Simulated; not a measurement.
**ZrAl12Ga11N24: geometry relaxation (part 1 of 3)**

ZrAl12Ga11N24 (defect cell, 48 atoms in the cell), computed with DFT PBE, scalar-relativistic, plane waves, PAW, spin-polarised.

The structure derives from a Materials Project entry.

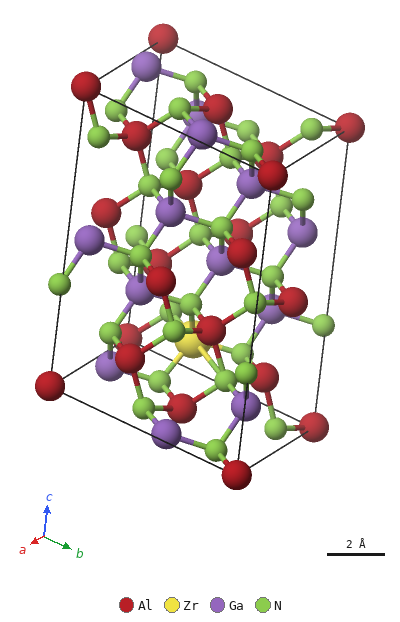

Figure 1. The input geometry (ball-and-stick view of the cell of the calculation, seen slightly off an axis). An atom can appear more than once, as a periodic image.

## Input file
```yaml
crystal:
  lattice:
    - [-4.717924, 2.723895, 5.096894]
    - [4.717924, -2.723895, 5.096894]
    - [4.717924, 8.171684, -5.096893]
  atoms:
    - { symbol: Al, position: [0.5007335125, 0.5023844424, -0.0032593843] }
    - { symbol: Al, position: [1.0031232286, 1.0025319345, 0.0034495704] }
    - { symbol: Al, position: [0.8408263104, 0.3326989047, 0.1675354651] }
    - { symbol: Al, position: [0.3357041951, 0.839586421, 0.1742221374] }
    - { symbol: Al, position: [0.1689384176, 0.1686784342, 0.3282117516] }
    - { symbol: Al, position: [0.6687657088, 0.6637869202, 0.331649879] }
    - { symbol: Al, position: [0.499632, 0.999632, 0.5] }
    - { symbol: Al, position: [0.999632, 0.499632, 0.5] }
    - { symbol: Al, position: [0.832965, 0.832965, 0.666667] }
    - { symbol: Al, position: [0.332965, 0.332965, 0.666667] }
    - { symbol: Al, position: [0.166299, 0.666299, 0.833333] }
    - { symbol: Al, position: [0.666299, 0.166299, 0.833333] }
    - { symbol: Zr, position: [0.2449770145, 0.4254219854, 0.1643442228], spin: 0.5 }
    - { symbol: Ga, position: [0.748587, 0.915253, 0.166667] }
    - { symbol: Ga, position: [0.5858582737, 0.2509302591, 0.3307821387] }
    - { symbol: Ga, position: [0.0811854793, 0.744751744, 0.3337998468] }
    - { symbol: Ga, position: [0.915254, 0.08192, 0.5] }
    - { symbol: Ga, position: [0.4116056582, 0.5800097556, 0.4992023371] }
    - { symbol: Ga, position: [0.248587, 0.915253, 0.666667] }
    - { symbol: Ga, position: [0.748587, 0.415253, 0.666667] }
    - { symbol: Ga, position: [0.581921, 0.748587, 0.833333] }
    - { symbol: Ga, position: [0.080844639, 0.2496423015, 0.8339469491] }
    - { symbol: Ga, position: [0.9231341939, 0.5919451214, 0.0057235103] }
    - { symbol: Ga, position: [0.4129093266, 0.0824411489, -0.0007115473] }
    - { symbol: "N", position: [0.0595126754, 0.22800853, 0.1680474037], spin: 0.5 }
    - { symbol: "N", position: [0.5576108581, 0.7281487913, 0.1659050388] }
    - { symbol: "N", position: [0.389235, 0.055902, 0.333333] }
    - { symbol: "N", position: [0.889235, 0.555902, 0.333333] }
    - { symbol: "N", position: [0.722568, 0.889235, 0.5] }
    - { symbol: "N", position: [0.222568, 0.389235, 0.5] }
    - { symbol: "N", position: [0.055901, 0.722568, 0.666667] }
    - { symbol: "N", position: [0.555901, 0.222568, 0.666667] }
    - { symbol: "N", position: [0.389235, 0.555902, 0.833333] }
    - { symbol: "N", position: [0.889235, 0.055902, 0.833333] }
    - { symbol: "N", position: [0.722568, 0.389235, 0.0] }
    - { symbol: "N", position: [0.222568, 0.889235, 0.0] }
    - { symbol: "N", position: [0.3218477346, 0.3080183042, 0.0007234848], spin: 0.5 }
    - { symbol: "N", position: [0.814079, 0.814079, 0.0] }
    - { symbol: "N", position: [0.647412, 0.147412, 0.166667] }
    - { symbol: "N", position: [0.1525060543, 0.6499596903, 0.1662563902], spin: 0.5 }
    - { symbol: "N", position: [0.980746, 0.980746, 0.333333] }
    - { symbol: "N", position: [0.4797256742, 0.4767101643, 0.3333611162], spin: 0.5 }
    - { symbol: "N", position: [0.314079, 0.814079, 0.5] }
    - { symbol: "N", position: [0.814079, 0.314079, 0.5] }
    - { symbol: "N", position: [0.647412, 0.647412, 0.666667] }
    - { symbol: "N", position: [0.147412, 0.147412, 0.666667] }
    - { symbol: "N", position: [0.980746, 0.480746, 0.833333] }
    - { symbol: "N", position: [0.480746, 0.980746, 0.833333] }
magnetization:
  spin_polarized: true
basis:
  ecutwfc: 420
  fft_grid_basis: typed
kpoints:
  mp_grid: { grid: [2, 2, 2] }
hamiltonian:
  xc: pbe
  pseudopotentials: { kind: paw }
scf:
  occupations: { method: gaussian, width: 0.05 }
output:
  forces: true
  stress: false
  eigenvalues: false
  bader: false
  write_density: false
  volumetric_format: npy
  populations: true
relax:
  adjacent_minimum: "off"
  max_steps: 30
  f_tol: 0.05
```

Machine: 4 threads of Arm Neoverse V2, 24 GiB of memory available, shared host.

Launch command:
```bash
dft run input.yaml --threads 4 --pin off --max-ram 10240MiB --backend cpu --events-out ev --progress --plain --runs-dir out
```

## What the program printed
```
settings of this run that can trade accuracy for cost: output.eigenvalues: false. Do not mix this run's numbers with those of runs without the same settings; the input reference describes each key
Engine: dft, aarch64-unknown-linux-gnu
Pseudopotentials: kind: paw
Pseudopotential: Al, paw, valence charge 3, recommended cutoff 420 eV (normal), Al.paw
Pseudopotential: Zr, paw, valence charge 12, recommended cutoff 420 eV (normal), Zr.paw
Pseudopotential: Ga, paw, valence charge 13, recommended cutoff 420 eV (normal), Ga.paw
Pseudopotential: N, paw, valence charge 5, recommended cutoff 420 eV (normal), N.paw
Functional definition: PBE
  parameter kappa = 0.804
  parameter beta = 0.06672455060314922
  exchange = pbe_x(kappa = kappa, mu = beta*pi^2/3)
  correlation = pbe_c(beta = beta)
Crystal: 48 atoms, lattice volume = 524.007 Å³
Basis set: ecut = 420 eV, 10241 PW (Γ), exchange–correlation on 100×100×144 points (8 copies of the dense FFT grid, shifted against one another)
Bands: 205, of which v1, the nominal top of the filled ones, is band 156 counted from 1 (155 counted from 0)
Symmetry: 1 space group operations
Space group: P1 (ITA 1), of the structure as read, at distance tolerance 8.1e-5 Å
Magnetic group: BNS 1.1 (UNI 1), of the structure as read, at distance tolerance 8.1e-5 Å
k-points: 8
Non-local potential: Al, projectors of the file, l = 0: 2, l = 1: 2, l = 2: 1
Non-local potential: Zr, projectors of the file, l = 0: 3, l = 1: 2, l = 2: 2, l = 3: 2
Non-local potential: Ga, projectors of the file, l = 0: 2, l = 1: 2, l = 2: 3, l = 3: 1
Non-local potential: N, projectors of the file, l = 0: 2, l = 1: 2, l = 2: 1
PAW form: soft (Blöchl's): semilocal exchange-correlation on the pseudo side does not see the compensation charge
PAW one-centre angular grid: Al, 110 points (default); XC on 64 Gauss nodes
PAW one-centre angular grid: Zr, 590 points (default); XC on 64 Gauss nodes
PAW one-centre angular grid: Ga, 590 points (default); XC on 64 Gauss nodes
PAW one-centre angular grid: N, 110 points (default); XC on 64 Gauss nodes
Initial density: superposition of atomic densities (chi_scale 0.1, normalization cell, long waves kept (reshape's long-wave potential 0.18 eV rms))
Starting moments: Σ|m| = 2.5 μB on 5 of 48 sites
Initial wavefunctions: pseudopotential atomic-orbital guess
Functional: x = pbe(κ = 0.804, μ = 0.2195149727645171), c = pbe(β = 0.06672455060314922)
SCF iter   1: F=—  HF=-61502.504524 eV  |F-HF|=—  |Δ(HF+E_count)|=         —  Δρ=5.99e-2 (↑5.75e-2 ↓5.99e-2)  dr2=7.81e1  dr2_m=3.86e-1  M=0.496 μB ∫|m|=0.614 μB  β_m=0.30  ethr=3.10e-3  ⟨swp⟩=5.9  Hψ=13123  notcnv=0  defer=203
Mixer restart at iter 1: flushing history
preconditioner: auto → Resta (q_TF=auto, 2.501 Å⁻¹)  ε∞=4.1  [insulator: Δε(μ)=0.128 eV  Ē_g=16.036 eV  σ=0.050 eV  W_gap=0.53  n_scr=134 (ndim 8)  ℏωp=28.2 eV  f_vac=0.000  D(μ)=7.57/eV (n_scr^D=32)  ε∞_Penn≈4.1]
spin=Collinear: Resta preconditioning applied to the charge; magnetization (m = ρ↑ − ρ↓) channel mixes plain (no charge-response kernel on spin).
SCF iter   2: F=—  HF=-61496.116908 eV  |F-HF|=—  |Δ(HF+E_count)|=    6.39e0  Δρ=3.45e-2 (↑3.11e-2 ↓3.45e-2)  dr2=2.39e1  dr2_m=2.14e-1  M=0.500 μB ∫|m|=0.603 μB  β_m=0.46  ethr=3.10e-3  ⟨swp⟩=2.0  Hψ=6110  notcnv=0  defer=695
preconditioner: auto → Kerker (q_TF=auto, 2.501 Å⁻¹)  [metal: Δε(μ)=0.041 eV  Ē_g=15.724 eV  σ=0.050 eV  W_gap=0.43  n_scr=134 (ndim 8)  ℏωp=28.2 eV  f_vac=0.000  D(μ)=9.16/eV (n_scr^D=40)]
spin=Collinear: Kerker preconditioning applied to the charge; magnetization (m = ρ↑ − ρ↓) channel mixes plain (no charge-response kernel on spin).
SCF iter   3: F=—  HF=-61502.591774 eV  |F-HF|=—  |Δ(HF+E_count)|=    6.47e0  Δρ=1.56e-2 (↑1.34e-2 ↓1.56e-2)  dr2=5.07e0  dr2_m=4.08e-2  M=0.700 μB ∫|m|=0.718 μB  β_m=0.73  ethr=3.10e-3  ⟨swp⟩=2.8  Hψ=5832  notcnv=0  defer=695
SCF iter   4: F=—  HF=-61503.713541 eV  |F-HF|=—  |Δ(HF+E_count)|=    1.12e0  Δρ=3.83e-3 (↑3.83e-3 ↓3.57e-3)  dr2=6.59e-1  dr2_m=1.35e-3  M=0.692 μB ∫|m|=0.731 μB  β_m=0.86  ethr=1.63e-3  ⟨swp⟩=2.8  Hψ=5783  notcnv=0  defer=681
SCF iter   5: F=—  HF=-61503.903884 eV  |F-HF|=—  |Δ(HF+E_count)|=   1.90e-1  Δρ=1.75e-3 (↑1.75e-3 ↓1.56e-3)  dr2=1.06e-1  dr2_m=1.67e-3  M=0.494 μB ∫|m|=0.562 μB  β_m=0.85  ethr=2.12e-4  ⟨swp⟩=2.2  Hψ=5064  notcnv=0  defer=681
SCF iter   6: F=—  HF=-61503.902800 eV  |F-HF|=—  |Δ(HF+E_count)|=         —  Δρ=1.27e-3 (↑1.27e-3 ↓9.05e-4)  dr2=3.28e-2  dr2_m=1.29e-3  M=0.433 μB ∫|m|=0.480 μB  β_m=0.85  ethr=3.41e-5  ⟨swp⟩=2.1  Hψ=5923  notcnv=0  defer=676
SCF iter   7: F=—  HF=-61503.892488 eV  |F-HF|=—  |Δ(HF+E_count)|=   1.03e-2  Δρ=5.20e-4 (↑5.20e-4 ↓4.23e-4)  dr2=9.37e-3  dr2_m=1.04e-4  M=0.413 μB ∫|m|=0.448 μB  β_m=0.78  ethr=1.05e-5  ⟨swp⟩=2.0  Hψ=5849  notcnv=0  defer=676
SCF iter   8: F=—  HF=-61503.890261 eV  |F-HF|=—  |Δ(HF+E_count)|=   2.23e-3  Δρ=2.86e-4 (↑2.86e-4 ↓2.36e-4)  dr2=5.98e-3  dr2_m=2.93e-5  M=0.415 μB ∫|m|=0.447 μB  β_m=0.82  ethr=3.01e-6  ⟨swp⟩=2.0  Hψ=4708  notcnv=0  defer=676
SCF iter   9: F=—  HF=-61503.889556 eV  |F-HF|=—  |Δ(HF+E_count)|=   7.05e-4  Δρ=1.99e-4 (↑1.99e-4 ↓1.83e-4)  dr2=2.74e-3  dr2_m=8.86e-6  M=0.411 μB ∫|m|=0.442 μB  β_m=0.77  ethr=1.92e-6  ⟨swp⟩=1.0  Hψ=3280  notcnv=0  defer=676
SCF iter  10: F=—  HF=-61503.889067 eV  |F-HF|=—  |Δ(HF+E_count)|=   4.89e-4  Δρ=6.17e-5 (↑6.17e-5 ↓6.14e-5)  dr2=5.92e-4  dr2_m=7.51e-7  M=0.404 μB ∫|m|=0.433 μB  β_m=0.86  ethr=8.80e-7  ⟨swp⟩=3.0  Hψ=5982  notcnv=0  defer=676
SCF iter  11: F=—  HF=-61503.888965 eV  |F-HF|=—  |Δ(HF+E_count)|=   1.02e-4  Δρ=4.95e-5 (↑4.95e-5 ↓2.61e-5)  dr2=8.42e-5  dr2_m=2.43e-6  M=0.396 μB ∫|m|=0.426 μB  β_m=0.93  ethr=1.90e-7  ⟨swp⟩=2.1  Hψ=3968  notcnv=0  defer=676
SCF iter  12: F=—  HF=-61503.888963 eV  |F-HF|=—  |Δ(HF+E_count)|=   2.42e-6  Δρ=2.05e-5 (↑2.05e-5 ↓1.79e-5)  dr2=2.30e-5  dr2_m=6.77e-8  M=0.395 μB ∫|m|=0.423 μB  β_m=0.96  ethr=2.71e-8  ⟨swp⟩=2.0  Hψ=5780  notcnv=0  defer=676
SCF iter  13: F=—  HF=-61503.888962 eV  |F-HF|=—  |Δ(HF+E_count)|=   7.41e-7  Δρ=2.27e-5 (↑2.27e-5 ↓1.63e-5)  dr2=1.26e-5  dr2_m=3.13e-7  M=0.396 μB ∫|m|=0.424 μB  β_m=0.81  ethr=7.41e-9  ⟨swp⟩=1.6  Hψ=9032  notcnv=0
SCF iter  14: F=-61503.888955 eV  HF=-61503.888958 eV  |F-HF|=3.25e-6  |Δ(HF+E_count)|=   3.31e-6  Δρ=1.02e-5 (↑1.02e-5 ↓6.42e-6)  dr2=3.64e-6  dr2_m=7.85e-8  M=0.396 μB ∫|m|=0.424 μB  ethr=4.05e-9  ⟨swp⟩=3.0  Hψ=7066  notcnv=0
SCF 1 converged in 14 iterations: F = -61503.888955 eV  dr2 = 3.64e-6
  greatest PAW one-centre occupation: 0.996 electrons in one spin orbital (limit 2), on the Zr atom at site 12 (counted from 0), in its partial waves of l = 0
relax step   1: F+E_penalty+E_count = -61503.88895524 eV  Δ(F+E_penalty+E_count) = +0.000e0 eV  max|allowed force component| = 4.457e0 eV/Å  Δτ_max = 0.0000 Å  (14 SCF iters, dr2 threshold 6.25e-5 eV, accepted)
Initial density: handed on by an earlier stage of this run
Starting moments: Σ|m| = 2.5 μB on 5 of 48 sites; this step starts from the density that it was given
Initial wavefunctions: those handed on with the density
iter 1 solved again at ethr=1.34e-4 eV; its pass at ethr=3.10e-3 eV (dr2=4.16e-1 eV) is discarded
SCF iter   1: F=—  HF=-61505.210683 eV  |F-HF|=—  |Δ(HF+E_count)|=         —  Δρ=6.49e-3 (↑5.74e-3 ↓6.49e-3)  dr2=4.19e-1  dr2_m=2.77e-2  M=0.713 μB ∫|m|=0.761 μB  β_m=0.30  ethr=1.34e-4  ⟨swp⟩=1.0  Hψ=11501  notcnv=0  defer=660
preconditioner: auto → Resta (q_TF=auto, 2.501 Å⁻¹)  ε∞=4.4  [insulator: Δε(μ)=0.056 eV  Ē_g=15.303 eV  σ=0.050 eV  W_gap=0.57  n_scr=134 (ndim 8)  ℏωp=28.2 eV  f_vac=0.000  D(μ)=10.06/eV (n_scr^D=52)  ε∞_Penn≈4.4]
spin=Collinear: Resta preconditioning applied to the charge; magnetization (m = ρ↑ − ρ↓) channel mixes plain (no charge-response kernel on spin).
SCF iter   2: F=—  HF=-61505.212847 eV  |F-HF|=—  |Δ(HF+E_count)|=   2.16e-3  Δρ=4.58e-3 (↑4.13e-3 ↓4.58e-3)  dr2=2.11e-1  dr2_m=1.52e-2  M=0.722 μB ∫|m|=0.767 μB  β_m=0.65  ethr=1.34e-4  ⟨swp⟩=2.0  Hψ=3340  notcnv=0  defer=666
SCF iter   3: F=—  HF=-61505.232398 eV  |F-HF|=—  |Δ(HF+E_count)|=   1.96e-2  Δρ=7.61e-4 (↑7.61e-4 ↓6.13e-4)  dr2=8.01e-3  dr2_m=3.14e-4  M=0.736 μB ∫|m|=0.781 μB  β_m=0.66  ethr=6.79e-5  ⟨swp⟩=2.0  Hψ=5868  notcnv=0  defer=676
SCF iter   4: F=—  HF=-61505.232580 eV  |F-HF|=—  |Δ(HF+E_count)|=   1.82e-4  Δρ=3.30e-4 (↑3.30e-4 ↓2.47e-4)  dr2=1.34e-3  dr2_m=6.03e-5  M=0.737 μB ∫|m|=0.785 μB  β_m=0.74  ethr=2.57e-6  ⟨swp⟩=2.0  Hψ=5671  notcnv=0  defer=676
SCF iter   5: F=—  HF=-61505.232833 eV  |F-HF|=—  |Δ(HF+E_count)|=   2.53e-4  Δρ=1.66e-4 (↑1.66e-4 ↓7.94e-5)  dr2=2.53e-4  dr2_m=2.40e-5  M=0.739 μB ∫|m|=0.789 μB  β_m=0.78  ethr=4.31e-7  ⟨swp⟩=2.0  Hψ=5764  notcnv=0  defer=676
SCF iter   6: F=—  HF=-61505.232904 eV  |F-HF|=—  |Δ(HF+E_count)|=   7.16e-5  Δρ=7.47e-5 (↑7.47e-5 ↓3.15e-5)  dr2=4.40e-5  dr2_m=5.37e-6  M=0.739 μB ∫|m|=0.789 μB  β_m=0.86  ethr=8.15e-8  ⟨swp⟩=2.0  Hψ=5774  notcnv=0  defer=676
iter 7 did not close the SCF: its close was put off for a magnetic moment that had not settled (scf_convergence_deferred on its scf_iter line)
SCF iter   7: F=-61505.232904 eV  HF=-61505.232921 eV  |F-HF|=1.67e-5  |Δ(HF+E_count)|=   1.62e-5  Δρ=4.09e-5 (↑4.09e-5 ↓2.48e-5)  dr2=1.75e-5  dr2_m=1.18e-6  M=0.739 μB ∫|m|=0.789 μB  β_m=0.82  ethr=1.41e-8  ⟨swp⟩=1.0  Hψ=9119  notcnv=0
SCF iter   8: F=-61505.232916 eV  HF=-61505.232917 eV  |F-HF|=9.08e-7  |Δ(HF+E_count)|=   3.31e-6  Δρ=1.71e-5 (↑1.71e-5 ↓8.01e-6)  dr2=2.30e-6  dr2_m=2.77e-7  M=0.739 μB ∫|m|=0.789 μB  ethr=5.61e-9  ⟨swp⟩=1.0  Hψ=9116  notcnv=0
SCF 2 converged in 8 iterations: F = -61505.232916 eV  dr2 = 2.30e-6
relax step   2: F+E_penalty+E_count = -61505.23291633 eV  Δ(F+E_penalty+E_count) = -1.344e0 eV  max|allowed force component| = 1.397e0 eV/Å  Δτ_max = 0.1148 Å  (8 SCF iters, dr2 threshold 1.00e-4 eV, accepted)
[... from here on the SCF iterations and repeated set-up lines of each step are left out, up to the last step ...]
SCF 3 converged in 9 iterations: F = -61505.448706 eV  dr2 = 7.74e-6
relax step   3: F+E_penalty+E_count = -61505.44870586 eV  Δ(F+E_penalty+E_count) = -2.158e-1 eV  max|allowed force component| = 2.669e-1 eV/Å  Δτ_max = 0.0752 Å  (9 SCF iters, dr2 threshold 1.00e-4 eV, accepted)
SCF 4 converged in 11 iterations: F = -61505.455778 eV  dr2 = 1.66e-7
relax step   4: F+E_penalty+E_count = -61505.45577810 eV  Δ(F+E_penalty+E_count) = -7.072e-3 eV  max|allowed force component| = 1.318e-1 eV/Å  Δτ_max = 0.0369 Å  (11 SCF iters, dr2 threshold 4.45e-6 eV, accepted)
SCF 5 converged in 14 iterations: F = -61505.464166 eV  dr2 = 9.10e-9
relax step   5: F+E_penalty+E_count = -61505.46416571 eV  Δ(F+E_penalty+E_count) = -8.388e-3 eV  max|allowed force component| = 1.723e-1 eV/Å  Δτ_max = 0.0306 Å  (14 SCF iters, accepted)
SCF 6 converged in 9 iterations: F = -61505.468757 eV  dr2 = 7.76e-7
relax step   6: F+E_penalty+E_count = -61505.46875704 eV  Δ(F+E_penalty+E_count) = -4.591e-3 eV  max|allowed force component| = 2.223e-1 eV/Å  Δτ_max = 0.0177 Å  (9 SCF iters, dr2 threshold 7.23e-6 eV, accepted)
SCF 7 converged in 8 iterations: F = -61505.473403 eV  dr2 = 3.61e-6
relax step   7: F+E_penalty+E_count = -61505.47340345 eV  Δ(F+E_penalty+E_count) = -4.646e-3 eV  max|allowed force component| = 1.435e-1 eV/Å  Δτ_max = 0.0218 Å  (8 SCF iters, dr2 threshold 4.94e-5 eV, accepted)
SCF 8 converged in 7 iterations: F = -61505.476347 eV  dr2 = 1.47e-7
relax step   8: F+E_penalty+E_count = -61505.47634744 eV  Δ(F+E_penalty+E_count) = -2.944e-3 eV  max|allowed force component| = 9.394e-2 eV/Å  Δτ_max = 0.0117 Å  (7 SCF iters, dr2 threshold 8.58e-6 eV, accepted)
SCF 9 converged in 7 iterations: F = -61505.479591 eV  dr2 = 3.43e-7
relax step   9: F+E_penalty+E_count = -61505.47959137 eV  Δ(F+E_penalty+E_count) = -3.244e-3 eV  max|allowed force component| = 1.121e-1 eV/Å  Δτ_max = 0.0159 Å  (7 SCF iters, dr2 threshold 3.68e-6 eV, accepted)
SCF 10 converged in 7 iterations: F = -61505.481624 eV  dr2 = 8.63e-7
relax step  10: F+E_penalty+E_count = -61505.48162397 eV  Δ(F+E_penalty+E_count) = -2.033e-3 eV  max|allowed force component| = 2.826e-1 eV/Å  Δτ_max = 0.0355 Å  (7 SCF iters, dr2 threshold 5.38e-6 eV, accepted)
SCF 11 converged in 6 iterations: F = -61505.485460 eV  dr2 = 7.97e-7
```

Run time: the run behind this (48 atoms in its input) took 9 min of wall time on 4 threads of Arm Neoverse V2. The machine was shared with other jobs. The program was a development build.
